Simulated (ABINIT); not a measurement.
**GaS (P6_3/mmc): G0W0 with ABINIT, start to end**

Wanted: ground state, empty states, screening and self-energy for GaS (P6_3/mmc).

Calculated with ABINIT 10.8.3; PBE and many-body steps on it, plane waves.

**Experimental background.**

- Gap 3.05 eV: direct gap; 77 K; bulk crystal (earlier work) (quoted in “Vapor-liquid-solid growth of highly-mismatched semiconductor nanowires with high-fidelity van der Waals layer stacking”, 2022, arxiv:2211.03366).

- Gap 2.58 eV: gap from photoconductivity onset (indirect); photoconductivity spectroscopy; 300 K; bulk crystal (layered crystal grown by chemical vapour transport with I2) (“Photoelectric Properties of GaS1−xSex (0 ≤ x ≤ 1) Layered Crystals”, 2024, pmc:11054839).

- Gap 2.52 eV: optical gap from photocurrent edge; photoconductivity spectroscopy; bulk crystal (thick flake, 300-350 nm, on Au electrodes) (“Growth and Liquid-Phase Exfoliation of GaSe1−xSx Crystals”, 2022, pmc:9605154).

Most raw output is cut from this account.

**1. The structure**

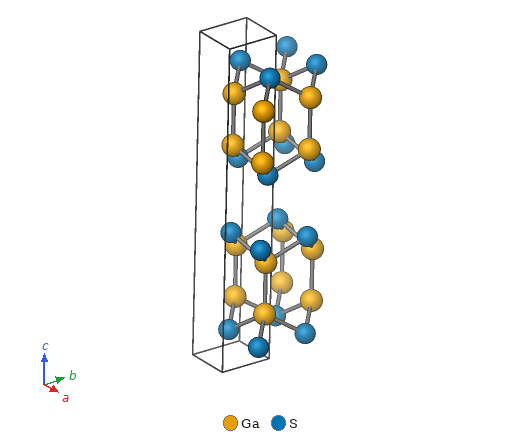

Start, viewed slightly off an axis; gallium orange, sulfur blue. 2×2×1 cells are drawn.

As a file:

```cif
data_structure
_symmetry_space_group_name_H-M 'P6_3/mmc'
_symmetry_Int_Tables_number 194
_cell_length_a 3.5850
_cell_length_b 3.5850
_cell_length_c 15.5000
_cell_angle_alpha 90.000
_cell_angle_beta 90.000
_cell_angle_gamma 120.000
_cell_volume 172.52
loop_
_atom_site_label
_atom_site_type_symbol
_atom_site_symmetry_multiplicity
_atom_site_Wyckoff_symbol
_atom_site_fract_x
_atom_site_fract_y
_atom_site_fract_z
_atom_site_occupancy
Ga1 Ga 4 f 0.33333 0.66667 0.17000 1
S1 S 4 f 0.33333 0.66667 0.60000 1
```

The cell and positions come from the Crystallography Open Database and are kept as given unless a step says otherwise.

**2. Ground state**

This step: ABINIT 10.8.3; DFT, PBE with spin-orbit coupling, plane waves, norm-conserving pseudopotentials.

The ground-state density comes first.

Input file run.abi:

```
acell 3*1.0 Angstrom
rprim 
  3.585000000019 -0.000000000004 0.000000000000
  -1.792500000006 3.104701072586 0.000000000000
  0.000000000000 0.000000000000 15.500000000000
ntypat 2
znucl 31 16
natom 8
typat 1 1 1 1 2 2 2 2
xred 
  0.333333333333 0.666666666667 0.170000000000
  0.666666666667 0.333333333333 0.670000000000
  0.333333333333 0.666666666667 0.330000000000
  0.666666666667 0.333333333333 0.830000000000
  0.333333333333 0.666666666667 0.600000000000
  0.666666666667 0.333333333333 0.100000000000
  0.333333333333 0.666666666667 0.900000000000
  0.666666666667 0.333333333333 0.400000000000
pp_dirpath "pseudos"
pseudos "Ga.upf, S.upf"
ecut 45
nspinor 2
ngkpt 6 6 1
nshiftk 1
shiftk 0 0 0
kptopt 1
chksymbreak 0
nband 124
occopt 1
tolvrs 1e-08
nstep 60
prtwf 0
optforces 0
optstress 0
indata_prefix "in"
outdata_prefix "out"
tmpdata_prefix "tmp"
```

The run is started by

```sh
> OMP_NUM_THREADS=1 mpirun -n 7 abinit run.abi > log
```

Elapsed: 16 min, on 7 MPI ranks of Intel Xeon 6975P-C (Granite Rapids), shared host; peak memory 1.7 GiB; 1.8 h of CPU time.

This step gave:

* total energy: -28230.0461 eV
* gap: 1.579 eV
* k of the valence top: 0, 0, 0
* k of the conduction bottom: 0.5, 0, 0
* least direct gap: 1.642 eV

The gap is indirect, with the least direct gap 0.06 eV higher.

**3. Empty states on the mesh, 3×3×1 mesh, 294 bands**

The sums over transitions need many empty states on a uniform mesh; this step solves for them.

run.abi: that of step 2 with these lines changed.

```diff
@@ -22,3 +22,3 @@
 nspinor 2
-ngkpt 6 6 1
+ngkpt 3 3 1
 nshiftk 1
@@ -27,9 +27,10 @@
 chksymbreak 0
-nband 124
-occopt 1
-tolvrs 1e-08
+iscf -2
+irdden 1
+istwfk *1
+nband 294
+nbdbuf 26
+tolwfr 1e-09
 nstep 60
-prtwf 0
-optforces 0
-optstress 0
+prtvol 0
 indata_prefix "in"
```

The run is started by

```sh
> OMP_NUM_THREADS=2 mpirun -n 3 abinit run.abi > log
```

The job ended after 17 min (3 MPI ranks; peak memory 0.95 GiB).

Numbers from this step:

| Property | Result |
| --- | --- |
| gap | 1.642 eV |
| k of the valence top | 0, 0, 0 |
| k of the conduction bottom | 0, 0, 0 |
| least direct gap | 1.642 eV |
| k points computed | 3 |
| lowest point of the top converged band, above the valence top | 28.62 eV |

On this mesh the gap is 1.642 eV. The earlier step found 1.579 eV, so this mesh misses an edge.

**4. Screening, 3×3×1 mesh, 268 bands, screening to 95.2 eV**

The RPA dielectric matrix is built and inverted for each q.

This step: RPA screening on PBE with spin-orbit coupling, plane waves, norm-conserving pseudopotentials.

run.abi: that of step 3 with these lines changed.

```diff
@@ -27,10 +27,11 @@
 chksymbreak 0
-iscf -2
-irdden 1
 istwfk *1
-nband 294
-nbdbuf 26
-tolwfr 1e-09
-nstep 60
-prtvol 0
+occopt 1
+irdwfk 1
+optdriver 3
+nband 268
+ecuteps 3.5
+inclvkb 0
+awtr 1
+symchi 1
 indata_prefix "in"
@@ -38 +39,2 @@
 tmpdata_prefix "tmp"
+gwmem 10
```

The run is started by

```sh
> OMP_NUM_THREADS=1 mpirun -n 8 abinit run.abi > log
```

Run time: 4.1 min. Hardware: 8 MPI ranks; peak memory 2.6 GiB; 33 min of CPU time.

Numbers from this step:

```
ε∞ with local fields, on this mesh, along the program's q direction : 11.42
the same without local fields                                       : 13.21
plasma frequency                                                    : 29.38 eV
plane waves in the screening matrix                                 : 355
```

Local fields lower ε∞ by 14 %. On a Γ-centred mesh this coarse the value itself is usually too large, while a short band sum pulls it down.

**5. Self-energy, 3×3×1 mesh, 268 bands, screening to 95.2 eV**

The self-energy is evaluated for the states that the input lists, and the levels follow from it, in one-shot runs by the linearised quasiparticle equation.

This step: G0W0 on PBE with spin-orbit coupling, plane waves, norm-conserving pseudopotentials.

run.abi: that of step 4 with these lines changed.

```diff
@@ -30,8 +30,15 @@
 irdwfk 1
-optdriver 3
+optdriver 4
 nband 268
+gwcalctyp 0
+ecutsigx 45
+symsigma 0
+nkptgw 1
+kptgw 
+  0.0000000000 0.0000000000 0.0000000000
+bdgw 
+  105 112
 ecuteps 3.5
-inclvkb 0
-awtr 1
-symchi 1
+irdscr 1
+ppmodel 1
 indata_prefix "in"
```

Wall time 70 s (8 MPI ranks); peak memory 2.6 GiB.

Numbers from this step:

```
G0W0 gap on the points computed              : 2.746 eV
starting gap on the mesh                     : 1.642 eV
k of the valence top                         : 0, 0, 0
k of the conduction bottom                   : 0, 0, 0
Z at the valence top                         : 0.79
Z at the conduction bottom                   : 0.805
least direct G0W0 gap on the computed points : 2.746 eV
```

The gap on the mesh goes from 1.64 eV to 2.75 eV, a correction of +1.10 eV. The start differs from the 1.58 eV found before because the two sample other k points.

Limits: finite bands, cutoff and mesh; screening head approximate; coarse k mesh. v1 is the top filled band, c1 the lowest empty one. The levels before and after the correction (eV, zero at the valence-band top of each column):

```csv
,conduction bottom,valence top
Kohn-Sham,1.64,0.00
G0W0,2.75,0.00
```

```csv
,level,energy (eV)
Kohn-Sham,Γ v4-v3,-1.392
Kohn-Sham,Γ v2-v1,0.000
Kohn-Sham,Γ c1-c2,1.642
Kohn-Sham,Γ c3-c4,2.343
G0W0,Γ v4-v3,-1.485
G0W0,Γ v2-v1,0.000
G0W0,Γ c1-c2,2.746
G0W0,Γ c3-c4,3.534
```

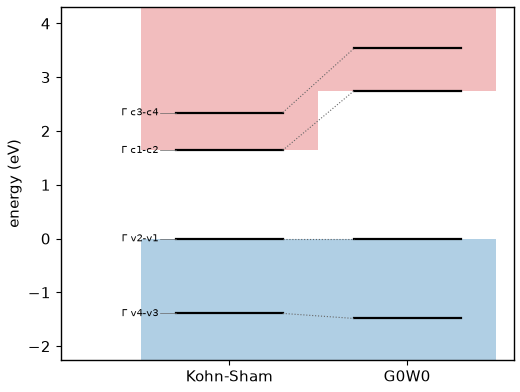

Levels before and after the correction. Shaded: valence and conduction bands.

**6. Where the time went**

Times are wall times on the hardware named with each run, good to a factor of about two.

```csv
step,time,share,memory (GiB)
ground state,16 min,42 %,1.7
empty states on the mesh,17 min,44 %,0.95
screening,4.1 min,11 %,2.6
self-energy,70 s,3 %,2.6
```

**7. Results**

- PBE gap: 1.58 eV, indirect
- G0W0 gap on the mesh: 2.75 eV
- G0W0 gap over the zone (rigid shift): 2.68 eV
- GW settings: 3×3×1 mesh, 268 bands, screening to 95.2 eV, Godby-Needs plasmon pole
- known limits: not at the basis limit; screening head approximate; coarse k mesh

What this shows: G0W0 moves the gap on the mesh from 1.64 eV to 2.75 eV (+1.10 eV), with Z of 0.79 and 0.81 at the edges. The mesh misses the band edges by 0.06 eV in all; a rigid shift gives 2.68 eV for the zone. Local fields lower the RPA ε∞ on this mesh from 13.21 to 11.42; a Γ-centred mesh this coarse tends to raise both, most where the direct gap is narrow, while a short band sum lowers them. Only 1 of the mesh's irreducible points was corrected, so a valley elsewhere could overtake. Against experiment, by G0W0@PBE: the direct gap of 2.75 eV lies −0.30 eV from the measured 3.05 eV (direct, 77 K, quoted 2022); the gap of 2.68 eV lies +0.10 eV from the measured 2.58 eV (transport, 300 K, 2024); the gap of 2.68 eV lies +0.16 eV from the measured 2.52 eV (optical, 2022). An exciton line or allowed optical edge lies below the quasiparticle gap by the binding energy; a forbidden edge can push the onset above it. The calculation has static nuclei and no excitons; a measured gap holds zero-point and thermal motion, which mostly lowers it. Bands and cutoff are finite, so the gap is not at the basis limit. The miss can reach some tenths of an eV and take either sign; the mesh is an error of its own. In the G0W0 run levels were corrected at 1 k point alone, so a gap called «on the mesh» is the least over those, and an edge elsewhere would be missed. A denser mesh or path gives a starting gap of 1.58 eV: the GW mesh misses a band edge, so its gaps are not the fundamental one. The 3×3×1 mesh is coarse for this cell, which bears on the long-range parts of exchange and screening. The long-wavelength limit of the screening leaves out the non-local commutator, which shifts ε∞.

[Paths, hosts, dates, memory and timing lines, banners, echoed tables and standing remarks are left out of the program output.]

[Logs are printed without paths, hosts, clocks, repeated set-up lines and the standing remarks that a program may print on its own settings, such as how far it seeks lower states.]

[Runs of the session that timed out or met a known fault of the program may be left out.]

[Hosts, paths, dates, database ids (printed as entryN), source tags and the programs' standing remarks are cut or masked in the printed files.]

[G0W0 gaps are taken among the corrected bands and points alone; a level outside them can change the order at an edge.]

[Where the unnamed code stands beside ABINIT at settings called matched, ABINIT's density can come from a denser mesh and the files from another edition; pairs whose starting gaps differed by over 0.03 eV were left out, so agreement reads better than it is.]
